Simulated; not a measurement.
# Phonon-limited resistivity of YSn3 (Pm-3m)

Wanted: the electron–phonon coupling λ, α²F(ω) and the phonon-limited resistivity of YSn3 (Pm-3m), on meshes from cheap to dear.

Program: an electronic-structure code. Level of theory: DFT PBEsol, scalar-relativistic, plane waves, PAW. Results are calculated unless marked as measured.

### 1. Set-up

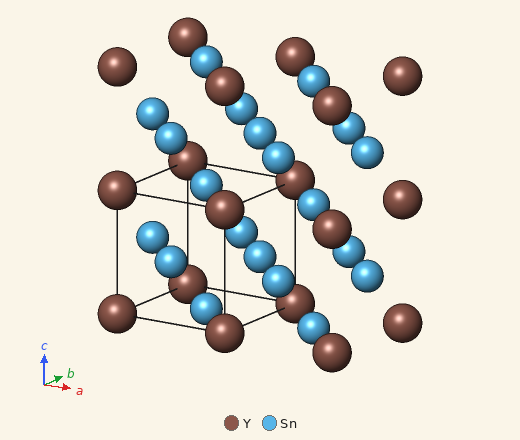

The starting structure, seen from a free direction (yttrium brown, tin blue). 2×1×2 cells are drawn. Some periodic images of atoms are drawn too.

### 2. Relaxing cell and atoms

The structure is brought to rest under this functional.

input.yaml reads:

```yaml
crystal:
  lattice:
    - [4.666, 0.0, 0.0]
    - [0.0, 4.666, 0.0]
    - [0.0, 0.0, 4.666]
  atoms:
    - { symbol: "Y", position: [0.0, 0.0, 0.0] }
    - { symbol: Sn, position: [0.0, 0.5, 0.5] }
    - { symbol: Sn, position: [0.5, 0.0, 0.5] }
    - { symbol: Sn, position: [0.5, 0.5, 0.0] }
kpoints:
  mp_grid: { grid: [6, 6, 6] }
hamiltonian:
  xc: pbesol
scf:
  occupations: { method: gaussian, width: 0.1 }
output:
  forces: true
  stress: true
  eigenvalues: true
  write_density: true
  write_potential: true
  elf: true
  volumetric_format: npy
relax:
  adjacent_minimum: "off"
  f_tol: 0.005
  max_steps: 80
  cell: { stress_tol: 0.05 }
```

The run is started by

```console
$ dft run input.yaml --threads 8 --pin off --max-ram 16384MiB --backend cpu --events-out ev --progress --plain --runs-dir out
```

Numbers of over 12 decimals in the logs are rounded to 6 here.

Output:

```text
Engine: dft, aarch64-unknown-linux-gnu
Pseudopotentials: kind: paw
Pseudopotential: Y, paw, valence charge 11, recommended cutoff 420 eV (normal), Y.paw
Pseudopotential: Sn, paw, valence charge 14, recommended cutoff 420 eV (normal), Sn.paw
Functional definition: PBEsol
  exchange = pbesol_x
  correlation = pbesol_c
Crystal: 4 atoms, lattice volume = 101.586 Å³
Basis set: ecut = 420 eV, 1935 PW (Γ), exchange–correlation on 64×64×64 points (8 copies of the dense FFT grid, shifted against one another)
Bands: 32, of which v1, the nominal top of the filled ones, is band 27 counted from 1 (26 counted from 0)
Symmetry: 48 space group operations
Space group: Pm-3m (ITA 221), of the structure as read, at distance tolerance 4.7e-5 Å
k-points: 20 of 216
Non-local potential: Y, projectors of the file, l = 0: 3, l = 1: 2, l = 2: 2, l = 3: 1
Non-local potential: Sn, projectors of the file, l = 0: 2, l = 1: 2, l = 2: 2, l = 3: 2
PAW form: soft (Blöchl's): semilocal exchange-correlation on the pseudo side does not see the compensation charge
PAW frozen core: Y, regenerated for the run's functional, and the local potential with it (the file was generated under x = pbe(κ = 0.804, μ = 0.219515), c = pbe(β = 0.066725))
PAW frozen core: Sn, regenerated for the run's functional, and the local potential with it (the file was generated under x = pbe(κ = 0.804, μ = 0.219515), c = pbe(β = 0.066725))
PAW one-centre angular grid: Y, 590 points (default); XC on 64 Gauss nodes
PAW one-centre angular grid: Sn, 590 points (default); XC on 64 Gauss nodes
Initial density: superposition of atomic densities (neutral atoms: chi_scale 0, normalization atom), corrected by the library's trained network
Initial wavefunctions: pseudopotential atomic-orbital guess
Functional: x = pbesol(κ = 0.804, μ = 0.123457), c = pbesol(β = 0.046)
SCF iter   1: F=—  HF=-21646.418727 eV  |F-HF|=—  |Δ(HF+E_count)|=         —  Δρ=3.46e-3  dr2=1.08e-2  ethr=1.77e-3  ⟨swp⟩=6.0  Hψ=2622  notcnv=0
preconditioner: auto → Kerker (q_TF=auto, 2.448 Å⁻¹)  [metal: Δε(μ)=0.052 eV  Ē_g=18.433 eV  σ=0.100 eV  W_gap=0.28  n_scr=26 (ndim 8)  ℏωp=26.3 eV  f_vac=0.000  D(μ)=2.35/eV (n_scr^D=18)]
SCF iter   2: F=—  HF=-21646.416249 eV  |F-HF|=—  |Δ(HF+E_count)|=   2.48e-3  Δρ=1.74e-3  dr2=3.45e-3  ethr=2.04e-5  ⟨swp⟩=2.8  Hψ=1249  notcnv=0
SCF iter   3: F=—  HF=-21646.415301 eV  |F-HF|=—  |Δ(HF+E_count)|=   9.48e-4  Δρ=3.20e-4  dr2=1.41e-4  ethr=6.51e-6  ⟨swp⟩=3.0  Hψ=1157  notcnv=0
SCF iter   4: F=—  HF=-21646.415281 eV  |F-HF|=—  |Δ(HF+E_count)|=   2.03e-5  Δρ=1.09e-4  dr2=1.73e-5  ethr=2.66e-7  ⟨swp⟩=1.8  Hψ=663  notcnv=0
SCF iter   5: F=—  HF=-21646.415277 eV  |F-HF|=—  |Δ(HF+E_count)|=   4.04e-6  Δρ=2.11e-5  dr2=5.90e-7  ethr=3.27e-8  ⟨swp⟩=2.4  Hψ=1050  notcnv=0
SCF iter   6: F=-21646.415277 eV  HF=-21646.415277 eV  |F-HF|=7.00e-9  |Δ(HF+E_count)|=   5.07e-8  Δρ=3.22e-6  dr2=1.91e-8  ethr=1.89e-10  ⟨swp⟩=12.4  Hψ=4424  notcnv=0
SCF 1 converged in 6 iterations: F = -21646.415277 eV  dr2 = 1.91e-8
  greatest PAW one-centre occupation: 0.992 electrons in one spin orbital (limit 2), on the Y atom at site 0 (counted from 0), in its partial waves of l = 0
relax step   1: F+E_penalty+E_count = -21646.41527709 eV  Δ(F+E_penalty+E_count) = +0.000e0 eV  max|allowed force component| = 4.566e-29 eV/Å  Δτ_max = 0.0000 Å  P = -0.674 GPa  Ω = 101.586 Å³  (6 SCF iters, dr2 threshold 1.00e-7 eV, accepted)
Crystal: 4 atoms, lattice volume = 99.877 Å³
Initial density: handed on by an earlier stage of this run
Initial wavefunctions: those handed on with the density
iter 1 solved again at ethr=4.29e-6 eV; its pass at ethr=3.10e-3 eV (dr2=2.27e-3 eV) is discarded
SCF iter   1: F=—  HF=-21646.417916 eV  |F-HF|=—  |Δ(HF+E_count)|=         —  Δρ=8.59e-4  dr2=2.75e-3  ethr=4.29e-6  ⟨swp⟩=2.4  Hψ=3546  notcnv=0
preconditioner: auto → Kerker (q_TF=auto, 2.455 Å⁻¹)  [metal: Δε(μ)=0.080 eV  Ē_g=18.460 eV  σ=0.100 eV  W_gap=0.42  n_scr=26 (ndim 8)  ℏωp=26.5 eV  f_vac=0.000  D(μ)=2.23/eV (n_scr^D=18)]
SCF iter   2: F=—  HF=-21646.417410 eV  |F-HF|=—  |Δ(HF+E_count)|=   5.06e-4  Δρ=5.13e-4  dr2=9.55e-4  ethr=4.29e-6  ⟨swp⟩=1.8  Hψ=680  notcnv=0
SCF iter   3: F=—  HF=-21646.417145 eV  |F-HF|=—  |Δ(HF+E_count)|=   2.66e-4  Δρ=1.00e-4  dr2=2.63e-5  ethr=1.80e-6  ⟨swp⟩=2.0  Hψ=761  notcnv=0
SCF iter   4: F=—  HF=-21646.417132 eV  |F-HF|=—  |Δ(HF+E_count)|=   1.27e-5  Δρ=3.30e-5  dr2=1.97e-6  ethr=4.96e-8  ⟨swp⟩=2.5  Hψ=977  notcnv=0
SCF iter   5: F=-21646.417132 eV  HF=-21646.417132 eV  |F-HF|=6.41e-8  |Δ(HF+E_count)|=   4.61e-7  Δρ=9.48e-6  dr2=1.72e-7  ethr=7.55e-10  ⟨swp⟩=11.1  Hψ=4419  notcnv=0
SCF 2 converged in 5 iterations: F = -21646.417132 eV  dr2 = 1.72e-7
relax step   2: F+E_penalty+E_count = -21646.41713163 eV  Δ(F+E_penalty+E_count) = -1.855e-3 eV  max|allowed force component| = 3.418e-30 eV/Å  Δτ_max = 0.0000 Å  P = +0.402 GPa  Ω = 99.877 Å³  energy of the carried Pulay correction = +3.050e-4 eV  (5 SCF iters, dr2 threshold 4.00e-7 eV, accepted)
Crystal: 4 atoms, lattice volume = 100.509 Å³
iter 1 solved again at ethr=5.45e-7 eV; its pass at ethr=3.10e-3 eV (dr2=2.89e-4 eV) is discarded
SCF iter   1: F=—  HF=-21646.417903 eV  |F-HF|=—  |Δ(HF+E_count)|=         —  Δρ=3.22e-4  dr2=3.87e-4  ethr=5.45e-7  ⟨swp⟩=2.8  Hψ=3259  notcnv=0
preconditioner: auto → Kerker (q_TF=auto, 2.452 Å⁻¹)  [metal: Δε(μ)=0.076 eV  Ē_g=18.478 eV  σ=0.100 eV  W_gap=0.40  n_scr=26 (ndim 8)  ℏωp=26.5 eV  f_vac=0.000  D(μ)=2.26/eV (n_scr^D=18)]
SCF iter   2: F=—  HF=-21646.417827 eV  |F-HF|=—  |Δ(HF+E_count)|=   7.61e-5  Δρ=1.93e-4  dr2=1.35e-4  ethr=5.45e-7  ⟨swp⟩=1.8  Hψ=688  notcnv=0
SCF iter   3: F=—  HF=-21646.417790 eV  |F-HF|=—  |Δ(HF+E_count)|=   3.75e-5  Δρ=3.73e-5  dr2=3.41e-6  ethr=2.54e-7  ⟨swp⟩=2.0  Hψ=760  notcnv=0
SCF iter   4: F=-21646.417789 eV  HF=-21646.417789 eV  |F-HF|=1.21e-7  |Δ(HF+E_count)|=   9.42e-7  Δρ=1.21e-5  dr2=2.60e-7  ethr=7.55e-10  ⟨swp⟩=11.6  Hψ=4866  notcnv=0
SCF 3 converged in 4 iterations: F = -21646.417789 eV  dr2 = 2.60e-7
  Residual-converged pass: ⟨swp⟩=1.1  Hψ=721  notcnv=0  max |occ|·‖R‖ = 6.9e-9 eV (tolerance 1.0e-8 eV)  dr2=2.60e-7  dr2_onsite=1.06e-8  max |Δocc| = 5.7e-10
relax step   3: F+E_penalty+E_count = -21646.41778857 eV  Δ(F+E_penalty+E_count) = -6.569e-4 eV  max|allowed force component| = 2.074e-29 eV/Å  Δτ_max = 0.0000 Å  P = -0.009 GPa  Ω = 100.509 Å³  energy of the carried Pulay correction = +1.916e-4 eV  (4 SCF iters, dr2 threshold 4.00e-7 eV, accepted)
Initial wavefunctions: pseudopotential atomic-orbital guess (no wavefunctions were taken with the density)
iter 1 solved again at ethr=2.26e-8 eV; its pass at ethr=3.10e-3 eV (dr2=1.20e-5 eV) is discarded
SCF iter   1: F=—  HF=-21646.417605 eV  |F-HF|=—  |Δ(HF+E_count)|=         —  Δρ=1.64e-5  dr2=2.83e-7  ethr=2.26e-8  ⟨swp⟩=4.0  Hψ=4708  notcnv=0
preconditioner: auto → Kerker (q_TF=auto, 2.452 Å⁻¹)  [metal: Δε(μ)=0.075 eV  Ē_g=18.468 eV  σ=0.100 eV  W_gap=0.40  n_scr=26 (ndim 8)  ℏωp=26.5 eV  f_vac=0.000  D(μ)=2.27/eV (n_scr^D=18)]
SCF iter   2: F=—  HF=-21646.417602 eV  |F-HF|=—  |Δ(HF+E_count)|=   3.72e-6  Δρ=9.94e-6  dr2=1.45e-7  ethr=5.34e-10  ⟨swp⟩=1.4  Hψ=652  notcnv=0
SCF iter   3: F=—  HF=-21646.417602 eV  |F-HF|=—  |Δ(HF+E_count)|=   2.15e-8  Δρ=1.97e-6  dr2=9.99e-9  ethr=2.73e-10  ⟨swp⟩=2.0  Hψ=783  notcnv=0
SCF iter   4: F=—  HF=-21646.417602 eV  |F-HF|=—  |Δ(HF+E_count)|=   2.24e-9  Δρ=6.45e-7  dr2=1.95e-10  ethr=1.89e-11  ⟨swp⟩=2.0  Hψ=786  notcnv=0
SCF iter   5: F=-21646.417602 eV  HF=-21646.417602 eV  |F-HF|=7.28e-12  |Δ(HF+E_count)|=  7.28e-12  Δρ=1.76e-7  dr2=1.92e-11  ethr=1.00e-12  ⟨swp⟩=7.0  Hψ=3157  notcnv=0
SCF 4 converged in 5 iterations: F = -21646.417602 eV  dr2 = 1.92e-11
relax step   4: F+E_penalty+E_count = -21646.41760169 eV  Δ(F+E_penalty+E_count) = +1.869e-4 eV  max|allowed force component| = 1.032e-29 eV/Å  Δτ_max = 0.0000 Å  P = -0.009 GPa  Ω = 100.509 Å³  stress off target by 9.01e-3 GPa  SCF on the basis re-selected at this cell (its energy is not comparable with the rows above)  (5 SCF iters)
basis re-selected at this cell: Δ(F+E_penalty+E_count) = +1.869e-4 eV, ΔP = -0.000 GPa vs the last step (what re-selecting the basis moved, of the pressure what is left beyond the Pulay correction that the steps carried, after the strain that the cell walked since its last selection, with what the two solves' SCF thresholds leave and, on support functions, any second-order correction that the steps lacked; it is no m [...]
SCF converged after 5 iterations
Free energy (F): -21646.417602 eV
Harris-Foulkes:  -21646.417602 eV  (|F-HF|=7.28e-12)
Internal energy: -21646.406256 eV  (E = F + TS)
E sigma→0 (E₀):  -21646.411929 eV
Entropy (-TS):   -0.011346 eV (-2.837 meV/atom)
Fermi energy:    12.329178 eV
--- Per-component energies (eV) ---
  E_band       = -279.408234
  E_kinetic    = 869.961686
  E_local      = -2875.613976  (includes V_loc(G=0)·N_el)
  E_nonlocal   = -40.371151
  E_hartree    = 1688.665169
  E_xc         = -1312.603059
  E_vxc        = -493.057684  (∫ρ·V_xc dr)
  E_paw        = -14968.044212  (= ΣΔE_a)
  E_vpaw       = -1117.657441  (= ΣTr[D̂ρ^β])
  E_aug_tail   = 0.000002  (compensation charges beyond the density's cutoff)
  E_ewald      = -5009.404007
  E_core_change = 1.003292  (= ΣΔE_core)
  E_smearing   = -0.011346  (= −TS)
  E_closure    = -0.000000  (closes the sum)
  Σ components = -21646.417602   (vs F -21646.417602, Δ=0.00e0)
--- Forces (eV/Å), atoms counted from 1 ---
  atom   1  Y      0.00000000    -0.00000000    -0.00000000
  atom   2  Sn     0.00000000     0.00000000     0.00000000
  atom   3  Sn     0.00000000     0.00000000    -0.00000000
  atom   4  Sn     0.00000000     0.00000000    -0.00000000
  max |Σ_I F_I| component: 2.18e-29 eV/Å
--- Stress (GPa, compression-positive) ---
       -0.009007      -0.000000      -0.000000
       -0.000000      -0.009007       0.000000
       -0.000000       0.000000      -0.009007
  P = ⅓ Tr σ = -0.0090 GPa (-0.090 kbar)
--- Band table (eV; the first three rows and the last of 20) ---
  k-point 0: bands = [... 23 lower, 9.1870, 9.1870, 13.6188, 13.6188, 13.6188, 13.6475, 14.2462, 14.2462, ... 1 higher]
  k-point 1: bands = [... 23 lower, 9.2657, 9.9827, 12.3861, 12.7893, 12.7893, 13.6518, 14.1951, 14.6502, ... 1 higher]
  k-point 2: bands = [... 23 lower, 9.4264, 10.9035, 11.2100, 12.1766, 12.1766, 13.7215, 14.2506, 14.6732, ... 1 higher]
  k-point 19: bands = [... 23 lower, 8.5898, 8.5898, 8.5898, 13.0664, 14.7511, 14.7511, 15.6092, 15.6092, ... 1 higher]
--- Relaxed structure (3 steps of the walk, 3 accepted, 1 SCFs on fresh bases) ---
  F+E_penalty+E_count = -21646.41760169 eV   max|allowed force component| = 1.032e-29 eV/Å   (the final SCF, on the basis selected at the relaxed cell)
  cell:  # Å, volume = 100.5091 Å³
    - [4.649453, 0, 0]
    - [0, 4.649453, 0]
    - [0, 0, 4.649453]
  atoms:
    - { symbol: Y, position: [0, 0, 0] }
    - { symbol: Sn, position: [0, 0.5, 0.5] }
    - { symbol: Sn, position: [0.5, 0, 0.5] }
    - { symbol: Sn, position: [0.5, 0.5, 0] }
```

Run time: 2.2 s. Hardware: 8 threads of Arm Neoverse V2, shared host; peak memory 0.53 GiB; 14 s of CPU time.

Relaxation path:

```csv
step,energy less that of the first step (eV),largest force component (eV/Å),pressure (GPa),volume (Å³)
1,0.0000,0.0000,-0.67,101.59
2,-0.0019,0.0000,0.40,99.88
3,-0.0025,0.0000,-0.01,100.51
4*,-0.0023,0.0000,-0.01,100.51
```

Relaxation steps marked * repeat the geometry before them on a plane-wave basis chosen anew for their cell, so energy and pressure can jump there.

The run keeps the 48 symmetry operations that it works with, so distortions that break them were not tested.

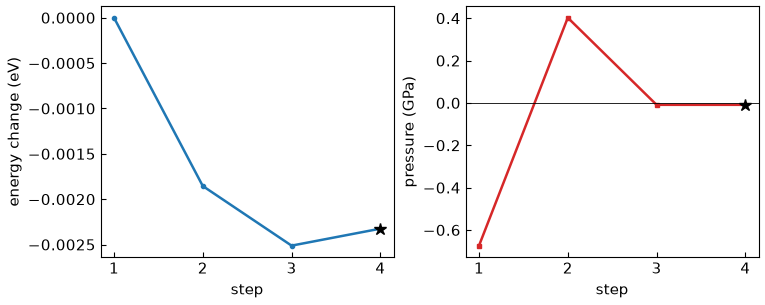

Energy and pressure along the relaxation. Stars mark steps on a basis chosen anew.

```csv
"conventional cell, symmetrised",before,after,change
a (Å),4.666,4.649,-0.4 %
b (Å),4.666,4.649,-0.4 %
c (Å),4.666,4.649,-0.4 %
volume (Å³/atom),25.40,25.13,-1.1 %
```

The relaxed structure:

```xyz
4
Lattice="4.6495 0.0000 0.0000 0.0000 4.6495 0.0000 0.0000 0.0000 4.6495" Properties=species:S:1:pos:R:3 pbc="T T T"
Y     0.0000    0.0000    0.0000
Sn    0.0000    2.3247    2.3247
Sn    2.3247    0.0000    2.3247
Sn    2.3247    2.3247    0.0000
```

This step gave:

```
pressure          : -0.009007 GPa
volume per atom   : 25.13 Å³
metallic on mesh  : yes
gap on the k-mesh : 0 eV
```

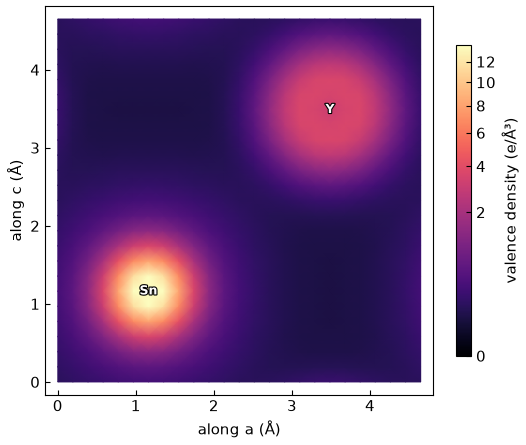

Valence density in the ac plane at fractional y = 0.000, with atoms of Y and Sn within 0.2 Å of it. It is the smooth field of the valence electrons, not physical close to the nuclei. The map starts off the cell's origin, so that atoms lie inside it. The colour scale is stretched toward low values.

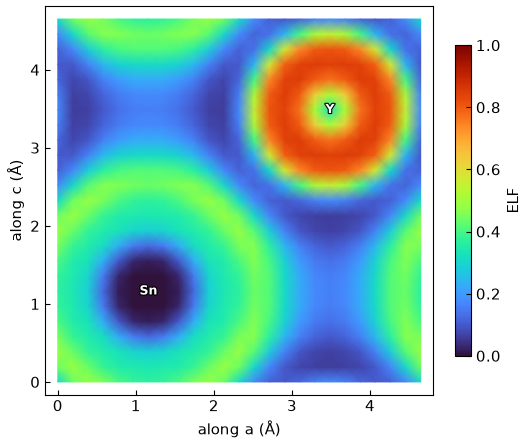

ELF in the ac plane at fractional y = 0.000, with atoms of Y and Sn within 0.2 Å of it. It is the smooth field of the valence electrons, not physical close to the nuclei. The map starts off the cell's origin, so that atoms lie inside it.

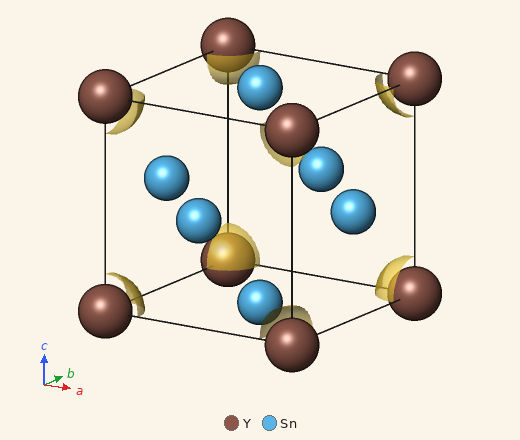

Surface of ELF = 0.78.

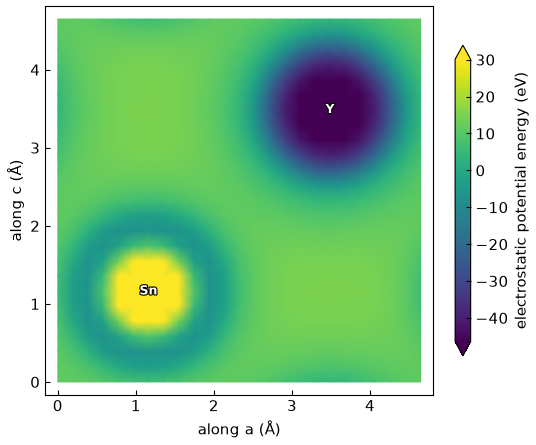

Electrostatic potential energy in the ac plane at fractional y = 0.000, with atoms of Y and Sn within 0.2 Å of it. With pseudopotentials it is smooth inside the atoms' cores, unlike the true potential. The map starts off the cell's origin, so that atoms lie inside it.

The largest force is now zero by symmetry and the largest stress component 0.0090 GPa, small enough for phonons.

(Continued in part 2 of 3.)

[Logs are printed without paths, hosts, clocks, repeated set-up lines and the standing remarks that a program may print on its own settings, such as how far it seeks lower states.]

[Hosts, paths, dates, database ids (printed as entryN), source tags and the programs' standing remarks are cut or masked in the printed files.]
